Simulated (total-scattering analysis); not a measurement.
# Neighbours in amorphous CdS

The sample is amorphous CdS at 300 K, 1000 atoms in a periodic box. The method: classical molecular dynamics, Stillinger-Weber II-VI potential (Zhou et al., Phys. Rev. B 88, 085309 (2013)). The density is 4.38 g/cm³. All curves are averages over 8.0 ps. How it was made: 1000 atoms placed at random at 5.1 g/cm³, melted at 2600 K for 8 ps, cooled at 100 K/ps. So fast a quench leaves no time for crystals.

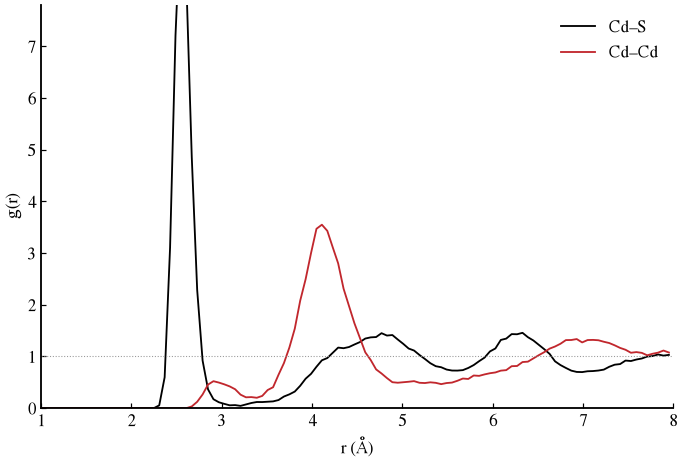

The first peak of Cd–S runs out of the frame, up to g = 10. The Cd–S curve has its first peak at 2.56 Å and its first minimum at 3.16 Å. Counting up to there gives 3.46 S atoms around each Cd. Far out g(r) tends to 1, the average density: there is no long-range order. S–S is left out. Cd–Cd pairs mostly aren't bonded: their first peak is the distance between second neighbours. Where g is still large at the end of a shell, the count depends much on where that end is set.

| pair a–b | first peak (Å) | end of the first shell (Å) | g there | b around a | a around b |
| --- | --- | --- | --- | --- | --- |
| Cd–S | 2.56 | 3.16 | 0.06 | 3.46 | 3.46 |
| Cd–Cd | 4.12 | 5.44 | 0.48 | 11.94 | 11.94 |

Unless a measurement is named, the values are calculated.

Measured cost: 1.7 min on 1 thread of Intel Xeon 6975P-C (Granite Rapids), shared host (LAMMPS, dynamics of 71200 steps in all, CdS, 1000 atoms).
